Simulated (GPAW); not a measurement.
## Optical spectrum of KGeF3 (model structure), level by level

Settings are changed, step by step, from a base run on KGeF3 (model structure). The structure is a model built here, which may or may not match a known phase. It was built so: All Pb replaced by Ge and Rb replaced by K in the Pm-3m structure of RbPbF3. The cell given below was relaxed beforehand with the unnamed code.

Method: DFT, LDA, plane-wave PAW (GPAW data sets), scalar-relativistic, RPA, optical limit, in GPAW 26.7.0.

### 1. The structure

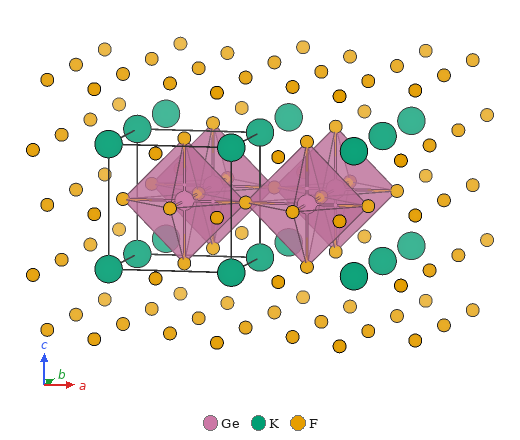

Start, viewed slightly off an axis; germanium pink, potassium teal, fluorine orange. 2×2×1 cells are drawn. Some periodic images of atoms are drawn too.

### 2. Ground state

The self-consistent density comes first; it also tells whether there is a gap, which decides the occupations and the need for a Drude term.

This step: DFT, LDA, plane-wave PAW (GPAW data sets), scalar-relativistic, ground state (GPAW 26.7.0).

The input, gs.py:

```python
from ase import Atoms
from ase.dft.bandgap import bandgap
from gpaw import GPAW, PW, FermiDirac

atoms = Atoms(['Ge', 'K', 'F', 'F', 'F'],
              cell=[[4.30288604, 0.00000000, 0.00000000],
                    [0.00000000, 4.30288604, 0.00000000],
                    [0.00000000, 0.00000000, 4.30288604]],
              scaled_positions=[[0.50000000, 0.50000000, 0.50000000],
                                [0.00000000, 0.00000000, 0.00000000],
                                [0.50000000, 0.50000000, 0.00000000],
                                [0.50000000, 0.00000000, 0.50000000],
                                [0.00000000, 0.50000000, 0.50000000]],
              pbc=[True, True, True])
atoms.calc = GPAW(mode=PW(400), xc='LDA', kpts={'size': (5, 5, 5), 'gamma': True},
                  occupations=FermiDirac(0.05), maxiter=150, txt='gs.txt')
print('energy (eV)', atoms.get_potential_energy())
print('Fermi level (eV)', atoms.calc.get_fermi_level())
print('valence electrons', atoms.calc.get_number_of_electrons())
print('gap (eV)', bandgap(atoms.calc, output=None)[0])
print('direct gap (eV)', bandgap(atoms.calc, direct=True, output=None)[0])
atoms.calc.write('gs.gpw')
```

Started as:

```sh
$ OMP_NUM_THREADS=1 python gs.py
```

Numbers of over 12 decimals in the logs are rounded to 6 here.

What it wrote:

```text
__  _  _
 | _ |_)|_||  |
 |__||  | ||/\| - 26.7.0

Versions:
  Python: 3.12.14
  ASE:    3.29.0
  Numpy:  2.5.5
  Scipy:  1.18.1
  Libxc:  7.0.0

Input parameters:
  mode=PW(ecut=400.0),
  kpts=MonkhorstPack(size=(5, 5, 5), gamma=True),
  maxiter=150,
  occupations=Occupations(name='fermi-dirac', width=0.05, fixmagmom=False),
  xc=XC(name='LDA')

Diagonalizing LCAO Hamiltonian
Converting LCAO to pw mode
[...]
|          9 |        -3.539 |     2.000 |
|         10 |        -1.825 |     2.000 |
[...]
|         19 |        10.396 |     0.000 |
|         20 |        10.396 |     0.000 |

Gap: 2.661 eV
Transition (v -> c):
  (s=0, k=9, n=16, [0.40, 0.40, 0.40]) -> (s=0, k=9, n=17, [0.40, 0.40, 0.40])
No difference between direct/indirect transitions

--- standard output ---
energy (eV) -21.782361
Fermi level (eV) 5.047684
valence electrons 34.0
gap (eV) 2.661409
direct gap (eV) 2.661409
[key lines of the parts left out:]
Converged in 9 steps
Free energy:     -21.782361
dipole moment: (-28.572709, -28.572709, -28.572709)  # |e|*Ang
```

Elapsed: 8.4 s, on 1 thread of Arm Neoverse N1, shared host; peak memory 0.14 GiB.

Numbers from this step:

| Item | Value |
| --- | --- |
| energy | -21.78 eV |
| Fermi energy | 5.048 eV |
| gap on the k-mesh | 2.661 eV |
| direct gap on the mesh | 2.661 eV |
| electrons | 34 |

There is a gap, 2.66 eV on this mesh (points off the mesh can give less), so no carriers' term is needed.

### 3. Bands for the response

At the fixed density, many empty bands are solved on the mesh of the response, since the spectrum sums over them.

This step: DFT, LDA, plane-wave PAW (GPAW data sets), scalar-relativistic, bands at fixed density (GPAW 26.7.0).

The input, nscf.py:

```python
from ase.dft.bandgap import bandgap
from gpaw import GPAW, FermiDirac

calc = GPAW('gs.gpw').fixed_density(kpts={'size': (6, 6, 6), 'gamma': True}, nbands=47, convergence={'bands': 41},
                                    occupations=FermiDirac(0.001), txt='nscf.txt')
print('gap (eV)', bandgap(calc, output=None)[0])
print('direct gap (eV)', bandgap(calc, direct=True, output=None)[0])
calc.write('full.gpw', mode='all')
```

Started as:

```sh
$ OMP_NUM_THREADS=1 python nscf.py
```

What it wrote:

```text
Diagonalizing LCAO Hamiltonian
Converting LCAO to pw mode
convergence criteria:
- Maximum integral of absolute [eigenst]ate change: 4e-08 eV^2 / valence electron
maximum number of iterations: 150

SCF iterations
|iter     |      energy | eigst |  dens |
|iter:   1||             | +3.12 |       |
|iter:   2||             | +1.87 |       |
|iter:   3||             | +0.80 |       |
[...]
|iter:  10||             | -6.46 |       |
|iter:  11||             | -7.26 |       |
|iter:  12||             | -7.83c|       |
SCF steps: 12
  __  _  _
 | _ |_)|_||  |
 |__||  | ||/\| - 26.7.0

Versions:
  Python: 3.12.14
  ASE:    3.29.0
  Numpy:  2.5.5
  Scipy:  1.18.1
  Libxc:  7.0.0

Input parameters:
  mode=PW(ecut=400.0),
  convergence={'bands': 41},
  gpts=array([20, 20, 20]),
  kpts=MonkhorstPack(size=(6, 6, 6), gamma=True),
  maxiter=150,
  nbands=47,
  occupations=Occupations(name='fermi-dirac', width=0.001, fixmagmom=False),
  parallel={},
  xc=XC(name='LDA')

--- standard output ---
gap (eV) 1.419922
direct gap (eV) 1.419922
```

Wall time 37 s (1 thread); peak memory 0.17 GiB.

Read-outs, printed or worked out from the files:

```
gap on the k-mesh      : 1.420 eV
direct gap on the mesh : 1.420 eV
```

### 4. Dielectric function, RPA

Transitions between filled and empty bands, summed over the zone, give the optical response, so mesh, band count and broadening shape it.

The induced potential is part of this response.

This step: DFT, LDA, plane-wave PAW (GPAW data sets), scalar-relativistic, RPA, optical limit (GPAW 26.7.0).

The input, df.py:

```python
from gpaw.response.df import DielectricFunction

df = DielectricFunction('full.gpw', frequencies={'type': 'nonlinear', 'domega0': 0.03, 'omega2': 8},
                        ecut=30,
                        eta=0.15,
                        nbands=41,
                        txt='df.txt')
for direction in ['x']:
    df.get_dielectric_function(xc='RPA', direction=direction, filename=f'df_{direction}.csv')
```

Started as:

```sh
$ OMP_NUM_THREADS=1 python df.py
```

What it wrote:

```text
Using integrator: PointIntegrator
NonLinearFrequencyDescriptor(from 0.000 to 52.232 eV, 471 points)
Nonperiodic BCs:  [False False False]
Using integrator: PointIntegrator
NonLinearFrequencyDescriptor(from 0.000 to 52.232 eV, 471 points)
Nonperiodic BCs:  [False False False]

Calculating chi0 body with:
    Ground state adapter containing:
    Number of spins: 1
    Number of kpoints: 216
    Number of irreducible kpoints: 20
    Number of completely occupied states: 17
    Number of partially occupied states: 17

    Linear response parametrization:
    q_c: [0.0, 0.0, 0.0]
[...]
Calculating chi0 optical extensions with:
    Ground state adapter containing:
    Number of spins: 1
    Number of kpoints: 216
    Number of irreducible kpoints: 20
    Number of completely occupied states: 17
    Number of partially occupied states: 17

    Linear response parametrization:
    Number of frequency points: 471
    Planewave cutoff: 30.0
    Number of bands: 41
    Number of planewaves: 27
    Broadening (eta): 0.15
Integrating chi0 head and wings.

Symmetries of q_c:
    Direct symmetries (Uq -> q): 48
    Indirect symmetries (TUq -> q): 0
In total 48 allowed symmetries.

20 groups of equivalent kpoints. 90.740741% reduction.

Integral kind: spectral function wings
```

Elapsed: 8.5 s, on 1 thread; peak memory 0.24 GiB.

Read-outs, printed or worked out from the files:

```
electronic dielectric constant ε∞, mean over x, y and z (by symmetry where fewer were run) : 4.243
```

The Im ε, E ∥ x has structure finer than the step of the table below, so its rows give means over 1 eV, whole bins alone (the curve runs from 0 to 15.0 eV). Peaks (eV: height): 1.4: 1.80, 2.2: 3.17, 3.1: 3.00, 3.8: 4.22, 4.6: 2.98, 8.3: 3.06, 9.8: 2.17.

Sum at mesh points, not converged in k; values under the direct gap are tails of Lorentzian lines. Im ε, E ∥ x against photon energy; means over each step:

```csv
photon energy (eV),"Im ε, E ∥ x"
1,0.547
2,1.50
3,2.16
4,2.94
5,2.40
6,1.20
7,0.755
8,2.16
9,1.73
10,1.41
11,0.902
12,1.40
13,1.39
14,1.10
```

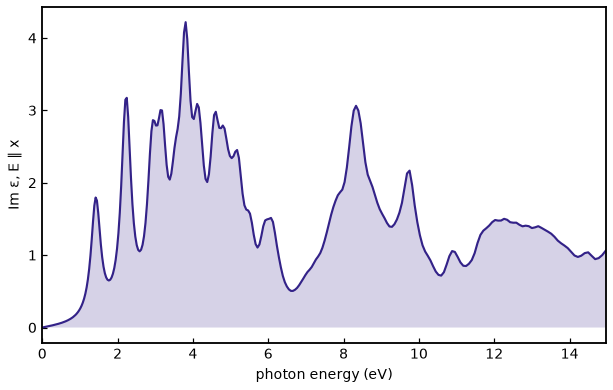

Im ε, E ∥ x against photon energy.

### 5. Local-field cutoff, 100 eV

The size of the dielectric matrix is changed.

df.py, as its differences from that of step 4:

```diff
@@ -3,3 +3,3 @@
 df = DielectricFunction('full.gpw', frequencies={'type': 'nonlinear', 'domega0': 0.03, 'omega2': 8},
-                        ecut=30,
+                        ecut=100,
                         eta=0.15,
```

Started as:

```sh
$ OMP_NUM_THREADS=1 python df.py
```

What it wrote:

```text
Using integrator: PointIntegrator
NonLinearFrequencyDescriptor(from 0.000 to 52.232 eV, 471 points)
Nonperiodic BCs:  [False False False]
Using integrator: PointIntegrator
NonLinearFrequencyDescriptor(from 0.000 to 52.232 eV, 471 points)
Nonperiodic BCs:  [False False False]

Calculating chi0 body with:
    Ground state adapter containing:
    Number of spins: 1
    Number of kpoints: 216
    Number of irreducible kpoints: 20
    Number of completely occupied states: 17
    Number of partially occupied states: 17

    Linear response parametrization:
    q_c: [0.0, 0.0, 0.0]
[...]
Calculating chi0 optical extensions with:
    Ground state adapter containing:
    Number of spins: 1
    Number of kpoints: 216
    Number of irreducible kpoints: 20
    Number of completely occupied states: 17
    Number of partially occupied states: 17

    Linear response parametrization:
    Number of frequency points: 471
    Planewave cutoff: 100.0
    Number of bands: 41
    Number of planewaves: 179
    Broadening (eta): 0.15
Integrating chi0 head and wings.

Symmetries of q_c:
    Direct symmetries (Uq -> q): 48
    Indirect symmetries (TUq -> q): 0
In total 48 allowed symmetries.

20 groups of equivalent kpoints. 90.740741% reduction.

Integral kind: spectral function wings
```

It took 24 s on 1 thread; peak memory 0.91 GiB.

Numbers from this step:

* electronic dielectric constant ε∞, mean over x, y and z (by symmetry where fewer were run): 4.103

The Im ε has structure finer than the step of the table below, so its rows give means over 1 eV, whole bins alone (the curve runs from 0 to 15.0 eV). Peaks (eV: height): base run 1.4: 1.80, 2.2: 3.17, 3.1: 3.00, 3.8: 4.22, 4.6: 2.98, 8.3: 3.06, 9.8: 2.17; local-field cutoff, 100 eV 1.4: 1.73, 2.2: 3.03, 3.2: 2.82, 3.8: 3.98, 4.6: 2.81, 8.4: 2.95, 9.8: 2.25.

The runs together. Table of Im ε by photon energy; means over each step:

```csv
photon energy (eV),base run,"local-field cutoff, 100 eV"
1,0.547,0.526
2,1.50,1.43
3,2.16,2.02
4,2.94,2.77
5,2.40,2.30
6,1.20,1.19
7,0.755,0.681
8,2.16,2.02
9,1.73,1.75
10,1.41,1.48
11,0.902,0.901
12,1.40,1.36
13,1.39,1.30
14,1.10,1.01
```

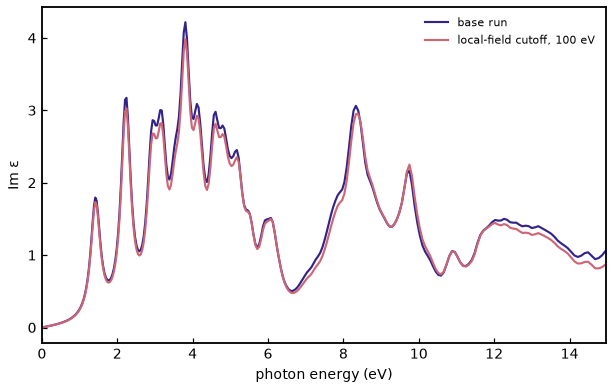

Im ε, plotted against photon energy.

ε∞ goes from 4.24 to 4.10, at 1.3 times the base run's time with the bands' step included (this step alone took 24 s, against 8.5 s).

### 6. Tetrahedron sum

Another way to do the sum over the zone.

df.py, as its differences from that of step 5:

```diff
@@ -3,5 +3,6 @@
 df = DielectricFunction('full.gpw', frequencies={'type': 'nonlinear', 'domega0': 0.03, 'omega2': 8},
-                        ecut=100,
+                        ecut=30,
                         eta=0.15,
                         nbands=41,
+                        integrationmode='tetrahedron integration',
                         txt='df.txt')
```

Started as:

```sh
$ OMP_NUM_THREADS=1 python df.py
```

What it wrote:

```text
Using integrator: TetrahedronIntegrator
NonLinearFrequencyDescriptor(from 0.000 to 52.232 eV, 471 points)
Nonperiodic BCs:  [False False False]
Using integrator: TetrahedronIntegrator
NonLinearFrequencyDescriptor(from 0.000 to 52.232 eV, 471 points)
Nonperiodic BCs:  [False False False]

Calculating chi0 body with:
    Ground state adapter containing:
    Number of spins: 1
    Number of kpoints: 216
    Number of irreducible kpoints: 20
    Number of completely occupied states: 17
    Number of partially occupied states: 17

    Linear response parametrization:
[...]
20 groups of equivalent kpoints. 90.740741% reduction.

Calculating chi0 optical extensions with:
    Ground state adapter containing:
    Number of spins: 1
    Number of kpoints: 216
    Number of irreducible kpoints: 20
    Number of completely occupied states: 17
    Number of partially occupied states: 17

    Linear response parametrization:
    Number of frequency points: 471
    Planewave cutoff: 30.0
    Number of bands: 41
    Number of planewaves: 27
    Broadening (eta): 0.15
Integrating chi0 head and wings.

Symmetries of q_c:
    Direct symmetries (Uq -> q): 48
    Indirect symmetries (TUq -> q): 0
In total 48 allowed symmetries.

20 groups of equivalent kpoints. 90.740741% reduction.
```

Wall time 11 s (1 thread); peak memory 0.25 GiB.

This step gave:

```
electronic dielectric constant ε∞, mean over x, y and z (by symmetry where fewer were run) : 4.033
```

The tetrahedron sum gives smoother curves; where it departs from the point sum, at least one of the two isn't converged on this mesh.

The Im ε has structure finer than the step of the table below, so its rows give means over 1 eV, whole bins alone (the curve runs from 0 to 15.0 eV). Peaks (eV: height): base run 1.4: 1.80, 2.2: 3.17, 3.1: 3.00, 3.8: 4.22, 4.6: 2.98, 8.3: 3.06, 9.8: 2.17; tetrahedron sum 4.2: 3.50, 8.5: 2.81, 12.3: 1.61.

The runs together. Im ε against photon energy; means over each step:

```csv
photon energy (eV),base run,tetrahedron sum
1,0.547,0.0906
2,1.50,0.961
3,2.16,2.36
4,2.94,3.33
5,2.40,2.95
6,1.20,1.36
7,0.755,0.875
8,2.16,2.05
9,1.73,2.02
10,1.41,1.37
11,0.902,0.977
12,1.40,1.38
13,1.39,1.42
14,1.10,1.05
```

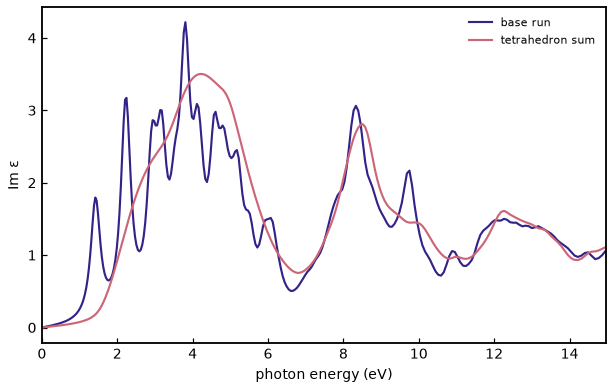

Im ε against photon energy.

ε∞ goes from 4.24 to 4.03, at about the same cost with the bands' step included (this step alone took 11 s, against 8.5 s).

### 7. Bootstrap kernel with scissors of 1 eV

A long-range kernel whose strength is iterated with ε.

This step: DFT, LDA, plane-wave PAW (GPAW data sets), scalar-relativistic, linear-response TDDFT with the bootstrap kernel, optical limit (GPAW 26.7.0).

The input, df.py:

```python
from gpaw.response.df import DielectricFunction

df = DielectricFunction('full.gpw', frequencies={'type': 'nonlinear', 'domega0': 0.03, 'omega2': 8},
                        ecut=30,
                        eta=0.15,
                        nbands=41,
                        eshift=1,
                        txt='df.txt')
for direction in ['x']:
    df.get_dielectric_function(xc='Bootstrap', direction=direction, filename=f'df_{direction}.csv')
```

Started as:

```sh
$ OMP_NUM_THREADS=1 python df.py
```

What it wrote:

```text
Using integrator: PointIntegrator
NonLinearFrequencyDescriptor(from 0.000 to 52.232 eV, 471 points)
Nonperiodic BCs:  [False False False]
Using integrator: PointIntegrator
NonLinearFrequencyDescriptor(from 0.000 to 52.232 eV, 471 points)
Nonperiodic BCs:  [False False False]

Calculating chi0 body with:
    Ground state adapter containing:
    Number of spins: 1
    Number of kpoints: 216
    Number of irreducible kpoints: 20
    Number of completely occupied states: 17
    Number of partially occupied states: 17

    Linear response parametrization:
    q_c: [0.0, 0.0, 0.0]
[...]
Calculating chi0 optical extensions with:
    Ground state adapter containing:
    Number of spins: 1
    Number of kpoints: 216
    Number of irreducible kpoints: 20
    Number of completely occupied states: 17
    Number of partially occupied states: 17

    Linear response parametrization:
    Number of frequency points: 471
    Planewave cutoff: 30.0
    Number of bands: 41
    Number of planewaves: 27
    Broadening (eta): 0.15
Integrating chi0 head and wings.

Symmetries of q_c:
    Direct symmetries (Uq -> q): 48
    Indirect symmetries (TUq -> q): 0
In total 48 allowed symmetries.

20 groups of equivalent kpoints. 90.740741% reduction.

Integral kind: spectral function wings
```

Elapsed: 8.5 s, on 1 thread; peak memory 0.24 GiB.

This step gave:

| Property | Result |
| --- | --- |
| electronic dielectric constant ε∞, mean over x, y and z (by symmetry where fewer were run) | 4.348 |

[end of part 1 of 2]

[Machine, clock and banner lines and Python warnings are left out of the logs.]

[Logs are printed without paths, hosts, clocks, repeated set-up lines and the standing remarks that a program may print on its own settings, such as how far it seeks lower states.]

[Hosts, paths, dates, database ids (printed as entryN), source tags and the programs' standing remarks are cut or masked in the printed files.]
